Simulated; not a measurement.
# PH2+ (triplet): one geometry, many settings at distance P1–H2 = 3.893 Å

What do other methods and options give for PH2+ (triplet) at this geometry, and how long do they take?

Method: the settings change from run to run; program: unnamed code, Gaussian basis.

20 further runs of the same task are left out: 16 that didn't finish, 4 set aside as unsound or not needed.

### 1 The system

The geometry derives from a PBE0/def2-TZVP stationary point (not a proven minimum). One bond is set to the value named and the two fragments are kept rigid.

3 atoms, charge 1, spin multiplicity 3.

Atoms are counted from 1 here; the program's logs count them from 0.

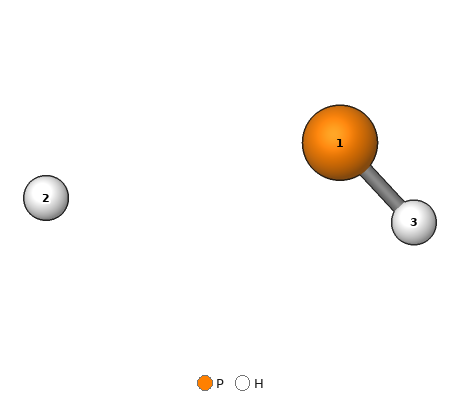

The geometry (phosphorus orange, hydrogen white); atoms are numbered from 1 in the order of the file.

### 2 CASCI(6,4)/def2-SVPD

Contents of in.yaml:

```yaml
crystal:
  periodic: [false, false, false]
  atoms:
    - {symbol: P, position_ang: [0.000000, -0.078384, 0.066257]}
    - {symbol: H, position_ang: [0.000000, 1.802832, -3.342038]}
    - {symbol: H, position_ang: [0.000000, 0.605881, 1.305975]}
basis:
  gaussian: {orbitals: def2-SVPD}
total_charge: 1
magnetization: {spin_polarized: false, initial_magnetization: 2}
correlation: {active_space: {window: {electrons: 6, orbitals: 4}, fixed_orbitals: true}}
```

Started as:

```bash
$ dft run in.yaml --threads 1 --pin off --events-out ev --progress --plain --max-ram 2393MiB
```

Standard output:

```text
Functional definition: HF
  name "HF"
  cite "Fock, Z. Phys. 61, 126 (1930) doi:10.1007/BF01340294"
  parent pbe
  exchange = exact_x
  correlation = 0
375 factors; integrals over basis functions are off by at most 1.1e-3 eV
mean field evaluation 1: about -9283.5502 eV, gradient 9.4e0 eV
mean field evaluation 2: about -9283.5506 eV, gradient 9.4e0 eV
mean field evaluation 4: about -9287.4530 eV, gradient 7.1e0 eV
mean field evaluation 8: about -9287.7277 eV, gradient 4.9e-1 eV
mean field evaluation 16: about -9283.2888 eV, gradient 1.1e1 eV
mean field evaluation 32: about -9287.7449 eV, gradient 2.6e-3 eV
mean field evaluation 64: about -9287.7444 eV, gradient 6.8e-2 eV
mean field evaluation 96: about -9287.4527 eV, gradient 7.1e0 eV
mean field -9287.74490332 eV, -341.3183297375 hartree, gradient 7.2e-7 eV, S^2 2.000000; 7 other end points of the search recorded, 0 dependent functions left out
reference -9287.74490332 eV, -341.3183297375 hartree; 9, 7 occupied and 31, 33 virtual orbitals, 375 factors
state -9287.74490332 eV, -341.3183297375 hartree
Total energy: -9287.74490332 eV, -341.3183297375 hartree
```

Wall time 0.39 s (1 thread of Arm Neoverse V2, shared host).

From the report: 6 determinants; active occupations 2.00, 2.00, 1.00, 1.00. With so small a space the active step adds no correlation: the energy is the mean field's.

### 3 CASCI(4,6)/def2-SVP

in.yaml, as its differences from that of step 2:

```diff
@@ -7,5 +7,5 @@
 basis:
-  gaussian: {orbitals: def2-SVPD}
+  gaussian: {orbitals: def2-SVP}
 total_charge: 1
 magnetization: {spin_polarized: false, initial_magnetization: 2}
-correlation: {active_space: {window: {electrons: 6, orbitals: 4}, fixed_orbitals: true}}
+correlation: {active_space: {window: {electrons: 4, orbitals: 6}, fixed_orbitals: true}}
```

The command is unchanged.

Standard output:

```text
Functional definition: HF
  name "HF"
  cite "Fock, Z. Phys. 61, 126 (1930) doi:10.1007/BF01340294"
  parent pbe
  exchange = exact_x
  correlation = 0
265 factors; integrals over basis functions are off by at most 8.7e-4 eV
mean field evaluation 1: about -9283.5238 eV, gradient 9.2e0 eV
mean field evaluation 2: about -9283.5251 eV, gradient 9.2e0 eV
mean field evaluation 4: about -9287.4123 eV, gradient 6.9e0 eV
mean field evaluation 8: about -9287.6400 eV, gradient 1.4e0 eV
mean field evaluation 16: about -9287.6489 eV, gradient 2.3e-5 eV
mean field evaluation 32: about -9287.6599 eV, gradient 7.1e-3 eV
mean field evaluation 64: about -9287.6590 eV, gradient 1.0e-1 eV
mean field evaluation 96: about -9287.6489 eV, gradient 6.7e-3 eV
mean field -9287.65991668 eV, -341.3152065360 hartree, gradient 5.5e-11 eV, S^2 2.000000; 7 other end points of the search recorded, 0 dependent functions left out
reference -9287.65991668 eV, -341.3152065360 hartree; 9, 7 occupied and 19, 21 virtual orbitals, 265 factors
state -9287.89966205 eV, -341.3240170159 hartree
Total energy: -9287.89966205 eV, -341.3240170159 hartree
```

Run time: 0.21 s. Hardware: 1 thread of Arm Neoverse V2, shared host.

From the report: 100 determinants; active occupations 1.97, 1.00, 1.00, 0.01, 0.01, 0.00.

### 4 BCCD(T) on ROHF/6-31++G**

in.yaml, as its differences from that of step 3:

```diff
@@ -7,5 +7,5 @@
 basis:
-  gaussian: {orbitals: def2-SVP}
+  gaussian: {orbitals: "6-31++G**"}
 total_charge: 1
 magnetization: {spin_polarized: false, initial_magnetization: 2}
-correlation: {active_space: {window: {electrons: 4, orbitals: 6}, fixed_orbitals: true}}
+correlation: {method: bccd_t, electrons: outside_noble_gas}
```

Same command.

Standard output, cut to the lines that bear on the results:

```text
Functional definition: HF
  name "HF"
  cite "Fock, Z. Phys. 61, 126 (1930) doi:10.1007/BF01340294"
  parent pbe
[...]
309 factors; integrals over basis functions are off by at most 7.8e-4 eV
[...]
mean field -9290.15217203 eV, -341.4067952308 hartree, gradient 6.6e-10 eV, S^2 2.000000; 7 other end points of the search recorded, 0 dependent functions left out
[...]
determinant -9290.15217203 eV, -341.4067952308 hartree, with singles and doubles -9292.78634626 eV, -341.5035993482 hartree
determinant -9290.14053526 eV, -341.4063675875 hartree, with singles and doubles -9292.77491323 eV, -341.5031791922 hartree
determinant -9290.15217203 eV, -341.4067952308 hartree, with singles and doubles -9292.78799713 eV, -341.5036600165 hartree
determinant -9290.14053526 eV, -341.4063675875 hartree, with singles and doubles -9292.77660294 eV, -341.5032412877 hartree
5 core orbitals not correlated: weight in the atoms' cores, before any rotation towards them, 1.000 or more for the frozen orbitals, at most 0.000 for the correlated occupied ones
reference -9290.15217203 eV, -341.4067952308 hartree; 4, 2 occupied and 26, 28 virtual orbitals, 309 factors
second order -1.91982705 eV of doubles, -0.07176234 eV of singles
cycle   1  -2.63747089 eV  change   -1.6e-3 eV  update   1.8e-3
[...]
cycle   8  -2.63617428 eV  change    5.7e-7 eV  update   7.0e-6
perturbative correction -0.04479997 eV, -0.0016463686 hartree
Total energy: -9292.83314629 eV, -341.5053192175 hartree
```

Run time: 1.3 s. Hardware: 1 thread of Arm Neoverse V2, shared host.

From the report: correlation -2.6810 eV; largest double amplitude 0.07.

### 5 MRCISD+Q(2,4)/cc-pVDZ

in.yaml, as its differences from that of step 4:

```diff
@@ -7,5 +7,5 @@
 basis:
-  gaussian: {orbitals: "6-31++G**"}
+  gaussian: {orbitals: cc-pVDZ}
 total_charge: 1
 magnetization: {spin_polarized: false, initial_magnetization: 2}
-correlation: {method: bccd_t, electrons: outside_noble_gas}
+correlation: {method: fic_mrcisd_q, electrons: outside_noble_gas, active_space: {window: {electrons: 2, orbitals: 4}}}
```

Launched as before.

Standard output, cut to the lines that bear on the results:

```text
Functional definition: HF
  name "HF"
  cite "Fock, Z. Phys. 61, 126 (1930) doi:10.1007/BF01340294"
  parent pbe
[...]
282 factors; integrals over basis functions are off by at most 6.7e-4 eV
[...]
mean field -9290.66499343 eV, -341.4256410698 hartree, gradient 2.0e-6 eV, S^2 2.000000; 7 other end points of the search recorded, 0 dependent functions left out
reference -9290.66499343 eV, -341.4256410698 hartree; 9, 7 occupied and 19, 21 virtual orbitals, 282 factors
state -9290.66539233 eV, -341.4256557288 hartree
contracted CI cycle   1: correlation 0.00000000 eV, 0.0000000000 hartree, residual 1.12e1 eV
contracted CI cycle   2: correlation -2.49859145 eV, -0.0918215424 hartree, residual 2.34e0 eV
contracted CI cycle   3: correlation -2.64419353 eV, -0.0971723200 hartree, residual 9.70e-1 eV
contracted CI cycle   4: correlation -2.67203977 eV, -0.0981956504 hartree, residual 4.31e-1 eV
contracted CI cycle   5: correlation -2.67672280 eV, -0.0983677485 hartree, residual 1.88e-1 eV
contracted CI cycle   6: correlation -2.67766062 eV, -0.0984022126 hartree, residual 1.03e-1 eV
contracted CI cycle   7: correlation -2.67792421 eV, -0.0984118997 hartree, residual 5.22e-2 eV
contracted CI cycle   8: correlation -2.67798835 eV, -0.0984142566 hartree, residual 2.14e-2 eV
contracted CI cycle   9: correlation -2.67799805 eV, -0.0984146130 hartree, residual 9.14e-3 eV
contracted CI cycle  10: correlation -2.67799948 eV, -0.0984146655 hartree, residual 3.01e-3 eV
contracted CI cycle  11: correlation -2.67799964 eV, -0.0984146715 hartree, residual 8.27e-4 eV
state -9290.66539233 eV, -341.4256557288 hartree; corrected -9293.53310945 eV, -341.5310423894 hartree
WARN: 2 active orbitals are nearly empty or full. The corrections depend on them more than the energy does, and are more stable in an active space without them
Total energy: -9293.53310945 eV, -341.5310423894 hartree
```

Wall time 1.8 s (1 thread of Arm Neoverse V2, shared host).

From the report: 8 determinants; active occupations 1.00, 1.00, 0.00, 0.00. The report marks this result as in doubt.

### 6 CASCI(6,4)/STO-3G

Contents of in.yaml:

```yaml
crystal:
  periodic: [false, false, false]
  atoms:
    - {symbol: P, position_ang: [0.000000, -0.078384, 0.066257]}
    - {symbol: H, position_ang: [0.000000, 1.802832, -3.342038]}
    - {symbol: H, position_ang: [0.000000, 0.605881, 1.305975]}
basis:
  gaussian: {orbitals: STO-3G}
total_charge: 1
magnetization: {spin_polarized: false, initial_magnetization: 2}
correlation: {active_space: {window: {electrons: 6, orbitals: 4}, fixed_orbitals: true}}
output: {forces: true}
```

The command is unchanged.

Standard output, cut to the lines that bear on the results:

```text
Functional definition: HF
  name "HF"
  cite "Fock, Z. Phys. 61, 126 (1930) doi:10.1007/BF01340294"
  parent pbe
[...]
112 factors; integrals over basis functions are off by at most 1.4e-5 eV
[...]
mean field -9188.07649817 eV, -337.6555834057 hartree, gradient 1.4e-6 eV, S^2 2.000000; 7 other end points of the search recorded, 0 dependent functions left out
reference -9188.07649817 eV, -337.6555834057 hartree; 9, 7 occupied and 2, 4 virtual orbitals, 112 factors
state -9188.07649817 eV, -337.6555834057 hartree
[...]
Total energy: -9188.07649817 eV, -337.6555834057 hartree
Atom 0 at     0.000000    -0.078384     0.066257 Å, force     0.000000    -0.012921    -0.026379 eV/Å
Atom 1 at     0.000000     1.802832    -3.342038 Å, force    -0.000000    -0.001235     0.003101 eV/Å
Atom 2 at     0.000000     0.605881     1.305975 Å, force    -0.000000     0.014156     0.023278 eV/Å
Dipole moment:     0.000000    -0.019859     0.363127 e Å
```

It took 0.09 s on 1 thread of Arm Neoverse V2, shared host.

From the report: 6 determinants; active occupations 2.00, 2.00, 1.00, 1.00. With so small a space the active step adds no correlation: the energy is the mean field's.

### 7 CCSDT/cc-pVDZ

Contents of in.yaml:

```yaml
crystal:
  periodic: [false, false, false]
  atoms:
    - {symbol: P, position_ang: [0.000000, -0.078384, 0.066257]}
    - {symbol: H, position_ang: [0.000000, 1.802832, -3.342038]}
    - {symbol: H, position_ang: [0.000000, 0.605881, 1.305975]}
basis:
  gaussian: {orbitals: cc-pVDZ}
total_charge: 1
magnetization: {spin_polarized: false, initial_magnetization: 2}
hamiltonian: {xc: {name: B3LYP}, pseudopotentials: {relativity: scalar}}
correlation: {method: ccsdt, electrons: outside_noble_gas, diis_vectors: 1}
```

The command is unchanged.

Standard output, cut to the lines that bear on the results:

```text
Functional definition: B3LYP
  name "B3LYP"
  cite "Stephens, Devlin, Chabalowski & Frisch, J. Phys. Chem. 98, 11623 (1994) doi:10.1021/j100096a001"
  cite "Becke, Phys. Rev. A 38, 3098 (1988) doi:10.1103/PhysRevA.38.3098"
  cite "Lee, Yang & Parr, Phys. Rev. B 37, 785 (1988) doi:10.1103/PhysRevB.37.785"
  cite "Vosko, Wilk & Nusair, Can. J. Phys. 58, 1200 (1980) doi:10.1139/p80-159"
[...]
468 factors; integrals over basis functions are off by at most 1.4e-7 eV
[...]
mean field -9327.04293012 eV, -342.7625055851 hartree, gradient 3.1e-6 eV, S^2 2.000000; 3 other end points of the search recorded, 0 dependent functions left out
[...]
5 core orbitals not correlated: weight in the atoms' cores, before any rotation towards them, 1.000 or more for the frozen orbitals, at most 0.000 for the correlated occupied ones
reference -9309.72392806 eV, -342.1260439988 hartree; 4, 2 occupied and 19, 21 virtual orbitals, 468 factors
second order -2.19653237 eV of doubles, -0.51861596 eV of singles
cycle   1  -2.99994831 eV  change   -6.4e-1 eV  update   9.5e-2
[...]
cycle  43  -3.56994974 eV  change    3.9e-9 eV  update   3.4e-7
WARN: these amplitudes may be one of several solutions (largest doubles amplitude 0.08, level shift 3.06 eV)
Total energy: -9313.29387780 eV, -342.2572372318 hartree
Relativity: scalar
```

Run time: 3.4 s. Hardware: 1 thread of Arm Neoverse V2, shared host.

From the report: correlation -3.5699 eV; T1 0.121; largest double amplitude 0.08. The orbitals are Kohn-Sham ones, so correlation energy and T1 don't compare with those on Hartree-Fock orbitals. The report flags that the cluster equations may have other roots.

### 8 NEVPT2(4,4)/aug-cc-pVDZ

Contents of in.yaml:

```yaml
crystal:
  periodic: [false, false, false]
  atoms:
    - {symbol: P, position_ang: [0.000000, -0.078384, 0.066257]}
    - {symbol: H, position_ang: [0.000000, 1.802832, -3.342038]}
    - {symbol: H, position_ang: [0.000000, 0.605881, 1.305975]}
basis:
  gaussian: {orbitals: aug-cc-pVDZ}
total_charge: 1
magnetization: {spin_polarized: false, initial_magnetization: 2}
correlation: {method: sc_nevpt2, electrons: outside_noble_gas, active_space: {window: {electrons: 4, orbitals: 4}}}
output: {forces: true}
```

Launched as before.

Standard output, cut to the lines that bear on the results:

```text
Functional definition: HF
  name "HF"
  cite "Fock, Z. Phys. 61, 126 (1930) doi:10.1007/BF01340294"
  parent pbe
[...]
448 factors; integrals over basis functions are off by at most 9.0e-4 eV
[...]
mean field -9290.71500441 eV, -341.4274789394 hartree, gradient 1.3e-6 eV, S^2 2.000000; 7 other end points of the search recorded, 0 dependent functions left out
reference -9290.71500441 eV, -341.4274789394 hartree; 9, 7 occupied and 36, 38 virtual orbitals, 448 factors
state -9291.25067772 eV, -341.4471645701 hartree
state -9291.25067772 eV, -341.4471645701 hartree; corrected -9292.98326919 eV, -341.5108361325 hartree
state -9291.15590880 eV, -341.4436818767 hartree
state -9291.15590880 eV, -341.4436818767 hartree; corrected -9292.88023725 eV, -341.5070497786 hartree
state -9291.25067772 eV, -341.4471645701 hartree; corrected -9292.98326919 eV, -341.5108361325 hartree
[...]
Total energy: -9292.98326919 eV, -341.5108361325 hartree
Atom 0 at     0.000000    -0.078384     0.066257 Å, force    -0.000000    -0.182538    -0.359556 eV/Å
Atom 1 at     0.000000     1.802832    -3.342038 Å, force     0.000000    -0.013200     0.034771 eV/Å
Atom 2 at     0.000000     0.605881     1.305975 Å, force     0.000000     0.195738     0.324785 eV/Å
Dipole moment:    -0.000000    -0.016127     0.275149 e Å
```

Run time: 1.9 s. Hardware: 1 thread of Arm Neoverse V2, shared host.

From the report: 18 determinants; active occupations 1.94, 1.00, 1.00, 0.06.

### 9 BCCD on UHF/cc-pVDZ

Contents of in.yaml:

```yaml
crystal:
  periodic: [false, false, false]
  atoms:
    - {symbol: P, position_ang: [0.000000, -0.078384, 0.066257]}
    - {symbol: H, position_ang: [0.000000, 1.802832, -3.342038]}
    - {symbol: H, position_ang: [0.000000, 0.605881, 1.305975]}
basis:
  gaussian: {orbitals: cc-pVDZ, point_charges: [{charge: 1.00, position_ang: [4.129, 0.483, 0.774]}]}
total_charge: 1
magnetization: {spin_polarized: true, initial_magnetization: 2}
correlation: {method: bccd, electrons: outside_noble_gas}
```

Same command.

Standard output, cut to the lines that bear on the results:

```text
Functional definition: HF
  name "HF"
  cite "Fock, Z. Phys. 61, 126 (1930) doi:10.1007/BF01340294"
  parent pbe
[...]
282 factors; integrals over basis functions are off by at most 6.7e-4 eV
[...]
mean field -9287.46993836 eV, -341.3082249617 hartree, gradient 2.2e-6 eV, S^2 2.021685; 14 other end points of the search recorded, 0 dependent functions left out
determinant -9287.46993836 eV, -341.3082249617 hartree, with singles and doubles -9290.09553016 eV, -341.4047136804 hartree
determinant -9287.28927387 eV, -341.3015856640 hartree, with singles and doubles -9289.91069052 eV, -341.3979209489 hartree
determinant -9286.48261007 eV, -341.2719413161 hartree, with singles and doubles -9288.56938207 eV, -341.3486287725 hartree
determinant -9285.20821207 eV, -341.2251080532 hartree, with singles and doubles -9287.60856693 eV, -341.3133194676 hartree
[...]
determinant -9285.12802683 eV, -341.2221613001 hartree, with singles and doubles -9287.66944124 eV, -341.3155565573 hartree
determinant -9284.71706154 eV, -341.2070586045 hartree, with singles and doubles -9287.59097270 eV, -341.3126728913 hartree
determinant -9287.46993836 eV, -341.3082249617 hartree, with singles and doubles -9290.09706490 eV, -341.4047700813 hartree
determinant -9287.28927387 eV, -341.3015856640 hartree, with singles and doubles -9289.91921526 eV, -341.3982342275 hartree
5 core orbitals not correlated: weight in the atoms' cores, before any rotation towards them, 1.000 or more for the frozen orbitals, at most 0.000 for the correlated occupied ones
reference -9287.46993836 eV, -341.3082249617 hartree; 4, 2 occupied and 19, 21 virtual orbitals, 282 factors
second order -1.92417373 eV of doubles, -0.00000000 eV of singles
cycle   1  -2.62737619 eV  change   -2.5e-4 eV  update   3.3e-3
[...]
cycle  11  -2.62484202 eV  change   -1.3e-6 eV  update   5.4e-6
Total energy: -9290.09478038 eV, -341.4046861266 hartree
```

Run time: 1.1 s. Hardware: 1 thread of Arm Neoverse V2, shared host.

From the report: ⟨S²⟩ of the determinant 2.022 (pure triplet: 2.00); correlation -2.6248 eV; largest double amplitude 0.07.

### 10 BCCD on UHF/cc-pVDZ

in.yaml, as its differences from that of step 9:

```diff
@@ -7,3 +7,3 @@
 basis:
-  gaussian: {orbitals: cc-pVDZ, point_charges: [{charge: 1.00, position_ang: [4.129, 0.483, 0.774]}]}
+  gaussian: {orbitals: cc-pVDZ, fitting: {mean_field: def2-universal-jkfit}}
 total_charge: 1
@@ -11 +11,3 @@
 correlation: {method: bccd, electrons: outside_noble_gas}
+accuracy: high
+output: {forces: true}
```

Launched as before.

Standard output, cut to the lines that bear on the results:

```text
Functional definition: HF
  name "HF"
  cite "Fock, Z. Phys. 61, 126 (1930) doi:10.1007/BF01340294"
  parent pbe
[...]
164 factors; integrals over basis functions are off by at most 7.2e-1 eV
[...]
mean field -9290.79403091 eV, -341.4303831097 hartree, gradient 1.3e-8 eV, S^2 2.019659; 15 other end points of the search recorded, 0 dependent functions left out
determinant -9290.79403091 eV, -341.4303831097 hartree, with singles and doubles -9293.41941599 eV, -341.5268642316 hartree
determinant -9290.78255615 eV, -341.4299614200 hartree, with singles and doubles -9293.40953133 eV, -341.5265009772 hartree
determinant -9289.80586520 eV, -341.3940686896 hartree, with singles and doubles -9291.89072143 eV, -341.4706857430 hartree
determinant -9288.53740264 eV, -341.3474535501 hartree, with singles and doubles -9290.93441994 eV, -341.4355423111 hartree
[...]
determinant -9290.78255615 eV, -341.4299614200 hartree, with singles and doubles -9293.40954425 eV, -341.5265014521 hartree
5 core orbitals not correlated: weight in the atoms' cores, before any rotation towards them, 1.000 or more for the frozen orbitals, at most 0.000 for the correlated occupied ones
reference -9290.79403091 eV, -341.4303831097 hartree; 4, 2 occupied and 19, 21 virtual orbitals, 164 factors
second order -1.92236558 eV of doubles, -0.00000000 eV of singles
cycle   1  -2.62675031 eV  change    9.2e-5 eV  update   3.0e-3
[...]
cycle  30  -2.62454968 eV  change  -6.5e-13 eV  update  4.8e-10
[...]
Total energy: -9293.41858059 eV, -341.5268335314 hartree
Atom 0 at     0.000000    -0.078384     0.066257 Å, force    -0.000000    -0.261847    -0.494045 eV/Å
Atom 1 at     0.000000     1.802832    -3.342038 Å, force    -0.000000    -0.008244     0.020781 eV/Å
Atom 2 at     0.000000     0.605881     1.305975 Å, force     0.000000     0.270090     0.473264 eV/Å
Dipole moment:     0.000000    -0.026631     0.316477 e Å
```

Wall time 1.3 s (1 thread of Arm Neoverse V2, shared host).

From the report: ⟨S²⟩ of the determinant 2.020 (pure triplet: 2.00); correlation -2.6245 eV; largest double amplitude 0.07.

### 11 The runs in one table

Where basis and cores are those of an earlier FCI/cc-pVDZ run (-9293.4831 eV), and the state is the same kind, the miss against it is given. † marks a result that the program doubts.

```csv
level,correlated,functions,energy (eV),from FCI (meV),time
"CASCI(6,4)/def2-SVPD",,40,-9287.7449,,0.39 s
"CASCI(4,6)/def2-SVP",,28,-9287.8997,,0.21 s
BCCD(T) on ROHF/6-31++G**,outside noble gas,35,-9292.8331,,1.3 s
"MRCISD+Q(2,4)/cc-pVDZ †",outside noble gas,28,-9293.5331,-50.1,1.8 s
"CASCI(6,4)/STO-3G",,11,-9188.0765,,0.09 s
"CCSDT/cc-pVDZ (on B3LYP orbitals, relativity set) †",outside noble gas,28,-9313.2939,,3.4 s
"NEVPT2(4,4)/aug-cc-pVDZ",outside noble gas,45,-9292.9833,,1.9 s
BCCD on UHF/cc-pVDZ (beside a point charge),outside noble gas,28,-9290.0948,,1.1 s
BCCD on UHF/cc-pVDZ,outside noble gas,28,-9293.4186,64.5,1.3 s
```

### 12 What came out

| quantity | value |
| --- | --- |
| runs | 9 |
| quickest | CASCI(6,4)/STO-3G, 0.09 s |
| slowest | CCSDT/cc-pVDZ (on B3LYP orbitals, relativity set) †, 3.4 s |

**Reading.** Total energies in different bases, with other cores or another treatment of relativity can't be set against each other. CCSDT/cc-pVDZ (on B3LYP orbitals, relativity set) † took 37 times as long as CASCI(6,4)/STO-3G; the jobs differ in more than the method. Among the correlated runs with a miss given, it spans -50 to +64 meV.
